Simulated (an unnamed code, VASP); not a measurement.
**Cross-check of NiPSe3 between VASP and the unnamed code**

One calculation is typed for both programs; each brings its own data sets and cutoff. How far apart do they land?

Program: the unnamed code. Level of theory: plane waves, with VASP 6.6.1 beside it; single point at PBE, DFT+U. Results are calculated unless marked as measured.

## Step 1: Starting point

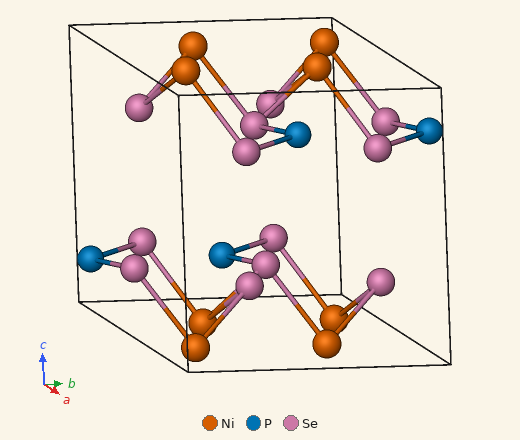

Start, viewed from a free direction; nickel orange, phosphorus blue, selenium pink. Some periodic images of atoms are drawn too.

## Step 2: VASP: single point, PBE, DFT+U

With cell and atoms fixed, the geometry can't cause a difference; cores, projectors, grids and the points listed under the comparison can.

Lines of VASP's logs that name or quote its potential files are left out.

Input file INCAR:

```
SYSTEM = NiPSe3
PREC = Normal
ENCUT = 350
EDIFF = 1E-06
NELM = 150
ISMEAR = -1
SIGMA = 0.1
LREAL = Auto
ALGO = Normal
GGA = PE
NBANDS = 86
ISPIN = 2
MAGMOM = 2 -2 2 -2 0 0 0 0 0 0 0 0 0 0 0 0 0 0 0 0
LDAU = .TRUE.
LDAUTYPE = 2
LDAUL = 2 -1 -1
LDAUU = 6 0 0
LDAUJ = 0 0 0
LDAUPRINT = 1
LASPH = .TRUE.
LMAXMIX = 4
LORBIT = 11
LWAVE = .FALSE.
LCHARG = .TRUE.
KPAR = 4
AMIX = 0.2
BMIX = 1E-04
AMIX_MAG = 0.8
BMIX_MAG = 1E-04
```

Input file POSCAR:

```
NiPSe3
1.0
    3.0801810000     -5.3383960000      0.0000000000
    6.1603620000     10.6767920000      0.0000000000
   -2.0475230000      0.0000000000      6.6230390000
Ni P Se
4 4 12
Direct
    0.3333510000      0.3333245000      0.0000000000
    0.3333510000      0.8333245000      0.0000000000
    0.6666490000      0.1666755000      0.0000000000
    0.6666490000      0.6666755000      0.0000000000
    0.9435870000      0.4717935000      0.8307960000
    0.9435870000      0.9717935000      0.8307960000
    0.0564130000      0.0282065000      0.1692040000
    0.0564130000      0.5282065000      0.1692040000
    0.2815500000      0.1407750000      0.7688510000
    0.2815500000      0.6407750000      0.7688510000
    0.7184500000      0.3592250000      0.2311490000
    0.7184500000      0.8592250000      0.2311490000
    0.9227560000      0.2822270000      0.7689520000
    0.9227560000      0.7822270000      0.7689520000
    0.5644540000      0.4613780000      0.7689520000
    0.5644540000      0.9613780000      0.7689520000
    0.0772440000      0.2177730000      0.2310480000
    0.0772440000      0.7177730000      0.2310480000
    0.4355460000      0.0386220000      0.2310480000
    0.4355460000      0.5386220000      0.2310480000
```

Input file KPOINTS:

```
Automatic mesh
0
Gamma
6 3 4
0 0 0
```

Potentials, in the order of the species: Ni, P and Se (PBE family, release 64).

On the command line:

```bash
> mpirun -np 4 vasp_std
```

Numbers of over 12 decimals in the logs are rounded to 6 here.

What it wrote:

```text
[banner, memory and clock lines left out]
running    4 mpi-ranks, on    1 nodes
 distrk:  each k-point on    1 cores,    4 groups
 distr:  one band on    1 cores,    1 groups

 POSCAR found type information on POSCAR NiP Se
 POSCAR found :  3 types and      20 ions
 LDA part: xc-table for (Slater+PW92), standard interpolation
|                                                                             |
|           W    W    AA    RRRRR   N    N  II  N    N   GGGG   !!!           |
|           W    W   A  A   R    R  NN   N  II  NN   N  G    G  !!!           |
|           W    W  A    A  R    R  N N  N  II  N N  N  G       !!!           |
|           W WW W  AAAAAA  RRRRR   N  N N  II  N  N N  G  GGG   !            |
|           WW  WW  A    A  R   R   N   NN  II  N   NN  G    G                |
|           W    W  A    A  R    R  N    N  II  N    N   GGGG   !!!           |
|                                                                             |
|     Your reciprocal lattice and k-lattice belong to different lattice       |
|     classes:                                                                |
|                                                                             |
|        The reciprocal lattice is triclinic,                                 |
|        whereas your k-lattice is base-centered monoclinic.                  |
|                                                                             |
|     Results are often still useful ...                                      |
|                                                                             |

 POSCAR, INCAR and KPOINTS ok, starting setup
 FFT: planning ... GRIDC
 FFT: planning ... GRID_SOFT
 FFT: planning ... GRID
 WAVECAR not read
 entering main loop
       N       E                     dE             d eps       ncg     rms          rms(c)
DAV:   1     0.838420879429E+03    0.83842E+03   -0.43050E+04 13072   0.105E+03
DAV:   2     0.353249179532E+02   -0.80310E+03   -0.76222E+03 14186   0.268E+02
DAV:   3    -0.703749342791E+02   -0.10570E+03   -0.10219E+03 15408   0.114E+02
DAV:   4    -0.747247812820E+02   -0.43498E+01   -0.42745E+01 15392   0.247E+01
DAV:   5    -0.748618215485E+02   -0.13704E+00   -0.13657E+00 16250   0.422E+00    0.266E+01
DAV:   6    -0.763587633367E+02   -0.14969E+01   -0.12378E+01 16558   0.449E+01    0.217E+01
DAV:   7    -0.768337980600E+02   -0.47503E+00   -0.30229E+00 17718   0.180E+01    0.154E+01
DAV:   8    -0.775613302940E+02   -0.72753E+00   -0.13456E+00 18656   0.105E+01    0.979E+00
DAV:   9    -0.778817595442E+02   -0.32043E+00   -0.21364E+00 16886   0.235E+01    0.407E+00
DAV:  10    -0.780967445236E+02   -0.21498E+00   -0.10775E+00 18878   0.724E+00    0.209E+00
DAV:  11    -0.780793394561E+02    0.17405E-01   -0.34106E-01 16980   0.768E+00    0.136E+00
DAV:  12    -0.780948867397E+02   -0.15547E-01   -0.52188E-02 16064   0.251E+00    0.976E-01
DAV:  13    -0.781042384574E+02   -0.93517E-02   -0.17218E-02 18224   0.186E+00    0.489E-01
DAV:  14    -0.781055723795E+02   -0.13339E-02   -0.19952E-02 19268   0.130E+00    0.132E-01
DAV:  15    -0.781067627322E+02   -0.11904E-02   -0.85534E-03 14510   0.351E-01    0.130E-01
DAV:  16    -0.781068406104E+02   -0.77878E-04   -0.22099E-04 14834   0.126E-01    0.103E-01
DAV:  17    -0.781070762831E+02   -0.23567E-03   -0.22025E-04 20176   0.182E-01    0.708E-02
DAV:  18    -0.781071499020E+02   -0.73619E-04   -0.27758E-04 19614   0.105E-01    0.353E-02
DAV:  19    -0.781071612209E+02   -0.11319E-04   -0.50741E-05 17480   0.358E-02    0.178E-02
DAV:  20    -0.781071635402E+02   -0.23193E-05   -0.61545E-06 16736   0.279E-02    0.139E-02
DAV:  21    -0.781071659814E+02   -0.24412E-05   -0.68944E-06 14332   0.221E-02    0.614E-03
DAV:  22    -0.781071674167E+02   -0.14353E-05   -0.22520E-06 10468   0.143E-02    0.504E-03
DAV:  23    -0.781071678252E+02   -0.40850E-06   -0.13814E-06  8116   0.912E-03
   1 F= -.78107168E+02 E0= -.78106095E+02  d E =-.214644E-02  mag=    -0.0000
```

From OUTCAR (step 2):

```text
ion  position               nearest neighbor table
   1  0.333  0.333  0.000-  15 2.50  17 2.50  11 2.50   9 2.50  20 2.51  13 2.51
   2  0.333  0.833  0.000-  16 2.50  18 2.50  12 2.50  10 2.50  19 2.51  14 2.51
   3  0.667  0.167  0.000-  19 2.50  13 2.50   9 2.50  11 2.50  16 2.51  17 2.51
   4  0.667  0.667  0.000-  20 2.50  14 2.50  10 2.50  12 2.50  15 2.51  18 2.51
   5  0.944  0.472  0.831-   8 2.24  10 2.25  13 2.25  15 2.25
   6  0.944  0.972  0.831-   7 2.24   9 2.25  14 2.25  16 2.25
   7  0.056  0.028  0.169-   6 2.24  12 2.25  17 2.25  19 2.25
   8  0.056  0.528  0.169-   5 2.24  11 2.25  18 2.25  20 2.25
   9  0.282  0.141  0.769-   6 2.25   3 2.50   1 2.50
  10  0.282  0.641  0.769-   5 2.25   4 2.50   2 2.50
  11  0.718  0.359  0.231-   8 2.25   1 2.50   3 2.50
  12  0.718  0.859  0.231-   7 2.25   2 2.50   4 2.50
  13  0.923  0.282  0.769-   5 2.25   3 2.50   1 2.51
  14  0.923  0.782  0.769-   6 2.25   4 2.50   2 2.51
  15  0.564  0.461  0.769-   5 2.25   1 2.50   4 2.51
  16  0.564  0.961  0.769-   6 2.25   2 2.50   3 2.51
  17  0.077  0.218  0.231-   7 2.25   1 2.50   3 2.51
  18  0.077  0.718  0.231-   8 2.25   2 2.50   4 2.51
  19  0.436  0.039  0.231-   7 2.25   3 2.50   2 2.51
  20  0.436  0.539  0.231-   8 2.25   4 2.50   1 2.51

  LATTYP: Found a triclinic cell.
 ALAT       =     8.5691014694
 B/A-ratio  =     0.7192442875
 C/A-ratio  =     1.2453748411
 COS(alpha) =     0.0005462260
 COS(beta)  =     0.2072905507
 COS(gamma) =     0.5998295209

 Subroutine GETGRP returns: Found  2 space group operations
 (whereof  2 operations were pure point group operations)

The static configuration has the point symmetry S_2 .

 Found     38 irreducible k-points:

   k-points           NKPTS =     38   k-points in BZ     NKDIM =     38   number of bands    NBANDS=     86

   dimension x,y,z NGX =    28 NGY =   56 NGZ =   32
   dimension x,y,z NGXF=    56 NGYF=  112 NGZF=   64

   ENCUT  =  350.0 eV  25.72 Ry    5.07 a.u.   9.40 18.80 10.57*2*pi/ulx,y,z

   NELECT =     132.0000    total number of electrons

 k-points in reciprocal lattice and weights: Automatic mesh
   0.00000000  0.00000000  0.00000000       0.014
   0.16666667  0.00000000  0.00000000       0.028
   0.33333333  0.00000000  0.00000000       0.028
   0.50000000  0.00000000  0.00000000       0.014
   0.00000000  0.33333333  0.00000000       0.028
   0.16666667  0.33333333  0.00000000       0.028
   0.33333333  0.33333333  0.00000000       0.028
   0.50000000  0.33333333  0.00000000       0.028
  -0.33333333  0.33333333 -0.00000000       0.028
[...]
-0.33333333  0.33333333  0.50000000       0.028
  -0.16666667  0.33333333  0.50000000       0.028

atom =   1  type =  1  l = 2

 onsite density matrix

spin component  1

  0.9712  0.0191  0.0000  0.0000  0.0001
  0.0191  0.9865 -0.0002  0.0002 -0.0000
  0.0000 -0.0002  0.9655  0.0002 -0.0000
  0.0000  0.0002  0.0002  0.9869 -0.0192
  0.0001 -0.0000 -0.0000 -0.0192  0.9712

spin component  2

  0.7400 -0.3088 -0.0004 -0.0009  0.0004
 -0.3088  0.5014 -0.0003 -0.0011  0.0004
 -0.0004 -0.0003  0.9609 -0.0005  0.0002
 -0.0009 -0.0011 -0.0005  0.5042  0.3078
  0.0004  0.0004  0.0002  0.3078  0.7403

 occupancies and eigenvectors

  o =  0.2890  v =  0.0000  0.0000  0.0000  0.0000  0.0000  0.5214  0.7602  0.0009  0.3197 -0.2192      0.0000  0.0000  0.0000  0.0000  0.0000  0.0000  0.0000  0.0000  0.0000  0.0000
  o =  0.2933  v =  0.0000  0.0000  0.0000  0.0000  0.0000 -0.2191 -0.3198  0.0005  0.7595 -0.5224      0.0000  0.0000  0.0000  0.0000  0.0000  0.0000  0.0000  0.0000  0.0000  0.0000
[...]
k-point     2 :       0.1667    0.0000    0.0000
  band No.  band energies     occupation
    ...
     62       3.0671      1.00000
     63       3.4207      0.99998
     64       3.5023      0.99995
     65       3.5760      0.99990
     66       3.6844      0.99970
     67       5.3182      0.00027
     68       5.4769      0.00005
     69       5.5458      0.00003
     70       5.8245      0.00000
     71       5.9115      0.00000
    ...

 k-point     3 :       0.3333    0.0000    0.0000
  band No.  band energies     occupation
    ...
     62       3.0744      1.00000
     63       3.4869      0.99996
     64       3.5306      0.99994
     65       3.6261      0.99983
     66       3.6630      0.99976
     67       5.3237      0.00025
     68       5.4520      0.00007
     69       5.5323      0.00003
     70       5.7654      0.00000
     71       5.8202      0.00000
    ...

 k-point     4 :       0.5000    0.0000    0.0000
  band No.  band energies     occupation
    ...
     62       3.2090      1.00000
     63       3.4902      0.99996
     64       3.5688      0.99991
     65       3.6013      0.99987
     66       3.6493      0.99979
     67       5.3547      0.00018
     68       5.3982      0.00012
     69       5.6049      0.00002
     70       5.6326      0.00001
     71       5.8206      0.00000
    ...

 k-point     5 :       0.0000    0.3333    0.0000
  band No.  band energies     occupation
    ...
     62       3.0708      1.00000
     63       3.4126      0.99998
     64       3.4824      0.99996
     65       3.5576      0.99992
     66       3.5794      0.99989
     67       5.3511      0.00019
     68       5.6626      0.00001
     69       5.6864      0.00001
     70       5.7798      0.00000
     71       5.9273      0.00000
    ...

 k-point     6 :       0.1667    0.3333    0.0000
  band No.  band energies     occupation
    ...
     62       2.9972      1.00000
     63       3.2690      1.00000
     64       3.4021      0.99998
     65       3.5997      0.99987
     66       3.7262      0.99954
     67       5.4270      0.00009
     68       5.6203      0.00001
     69       5.7251      0.00000
     70       5.7785      0.00000
     71       5.8698      0.00000
    ...

 spin component 2
 k-point     1 :       0.0000    0.0000    0.0000
  band No.  band energies     occupation
    ...
     62       3.3485      0.99999
     63       3.4874      0.99996
     64       3.5258      0.99994
     65       3.5933      0.99988
     66       3.6465      0.99979
     67       5.4176      0.00010
     68       5.4617      0.00006
     69       5.5754      0.00002
     70       5.7469      0.00000
     71       5.8017      0.00000
    ...

  Total        4.8067008      4.3376234     11.6990567      0.0139821      0.0190362      0.0501387
  in kB       17.6788229     15.9535778     43.0285886      0.0514255      0.0700142      0.1844079
  external PRESSURE =      25.5536631 kB  Pullay stress =       0.0000000 kB

  energy-cutoff  :      350.00
  volume of cell :      435.62
      direct lattice vectors                 reciprocal lattice vectors
     3.080181000 -5.338396000  0.000000000     0.162328123 -0.093661092  0.050183996
     6.160362000 10.676792000  0.000000000     0.081164061  0.046830546  0.025091998
    -2.047523000  0.000000000  6.623039000     0.000000000  0.000000000  0.150988089

 POSITION                                       TOTAL-FORCE (eV/Angst)
 -----------------------------------------------------------------------------------
      3.08018      1.77928      0.00000        -0.013639      0.013187      0.000243
      6.16036      7.11767      0.00000        -0.013639      0.013187      0.000243
      3.08018     -1.77928      0.00000         0.013639     -0.013187     -0.000243
      6.16036      3.55912      0.00000         0.013639     -0.013187     -0.000243
      4.11176     -0.00000      5.50239        -0.045367      0.002539      0.596318
      7.19194      5.33840      5.50239        -0.045367      0.002539      0.596318
      0.00108      0.00000      1.12064         0.045367     -0.002539     -0.596318
      3.08126      5.33840      1.12064         0.045367     -0.002539     -0.596318
      0.16021     -0.00000      5.09213        -0.470998     -0.008112     -0.674029
      3.24039      5.33840      5.09213        -0.470998     -0.008112     -0.674029
      3.95263      0.00000      1.53091         0.470998      0.008112      0.674029
      7.03281      5.33840      1.53091         0.470998      0.008112      0.674029
      3.00643     -1.91276      5.09280         0.244791      0.414183     -0.651869
      6.08661      3.42564      5.09280         0.244791      0.414183     -0.651869
      3.00643      1.91276      5.09280         0.234175     -0.411733     -0.651325
      6.08661      7.25115      5.09280         0.234175     -0.411733     -0.651325
      1.10641      1.91276      1.53024        -0.244791     -0.414183      0.651869
      4.18659      7.25115      1.53024        -0.244791     -0.414183      0.651869
      1.10641     -1.91276      1.53024        -0.234175      0.411733      0.651325
      4.18659      3.42564      1.53024        -0.234175      0.411733      0.651325
 -----------------------------------------------------------------------------------
    total drift:                                0.000000      0.000000     -0.000000

  FREE ENERGIE OF THE ION-ELECTRON SYSTEM (eV)
  ---------------------------------------------------
  free  energy   TOTEN  =       -78.1071678252 eV

  energy  without entropy=      -78.1050213880  energy(sigma->0) =      -78.10609461

 total charge
# of ion       s       p       d       tot
------------------------------------------
    1        0.388   0.429   8.303   9.120
    2        0.388   0.429   8.303   9.120
    3        0.388   0.429   8.303   9.120
    4        0.388   0.429   8.303   9.120
    5        1.028   1.368   0.000   2.396
    6        1.028   1.368   0.000   2.396
    7        1.028   1.368   0.000   2.396
    8        1.028   1.368   0.000   2.396
    9        1.483   2.309   0.049   3.841
   10        1.483   2.309   0.049   3.841
   11        1.483   2.309   0.049   3.841
   12        1.483   2.309   0.049   3.841
   13        1.484   2.307   0.049   3.839
   14        1.484   2.307   0.049   3.839
   15        1.484   2.307   0.048   3.840
   16        1.484   2.307   0.048   3.840
   17        1.484   2.307   0.049   3.839
   18        1.484   2.307   0.049   3.839
   19        1.484   2.307   0.048   3.840
   20        1.484   2.307   0.048   3.840
--------------------------------------------------
tot         23.474  34.878  33.793  92.144

 magnetization (x)
# of ion       s       p       d       tot
------------------------------------------
    1        0.004  -0.001   1.434   1.437
    2       -0.004   0.001  -1.434  -1.437
    3        0.004  -0.001   1.434   1.437
    4       -0.004   0.001  -1.434  -1.437
    5        0.000  -0.000   0.000  -0.000
    6       -0.000   0.000   0.000   0.000
    7        0.000  -0.000   0.000  -0.000
    8       -0.000   0.000   0.000   0.000
    9        0.008   0.055   0.001   0.064
   10       -0.008  -0.055  -0.001  -0.064
   11        0.008   0.055   0.001   0.064
   12       -0.008  -0.055  -0.001  -0.064
   13        0.007   0.058   0.001   0.066
   14       -0.007  -0.058  -0.001  -0.066
   15        0.000   0.000   0.000   0.000
   16       -0.000  -0.000  -0.000  -0.000
   17        0.007   0.058   0.001   0.066
   18       -0.007  -0.058  -0.001  -0.066
   19        0.000   0.000   0.000   0.000
   20       -0.000  -0.000  -0.000  -0.000
--------------------------------------------------
tot          0.000   0.000   0.000   0.000
```

The run ends at a pressure of 2.56 GPa, with forces up to 0.82 eV/Å.

[end of part 1 of 2]

[Lines on the potential files, build, host, timing and source positions are cut from VASP's logs without a mark.]

[Logs are printed without paths, hosts, clocks, repeated set-up lines and the standing remarks that a program may print on its own settings, such as how far it seeks lower states.]

[Hosts, paths, dates, database ids (printed as entryN), source tags and the programs' standing remarks are cut or masked in the printed files.]
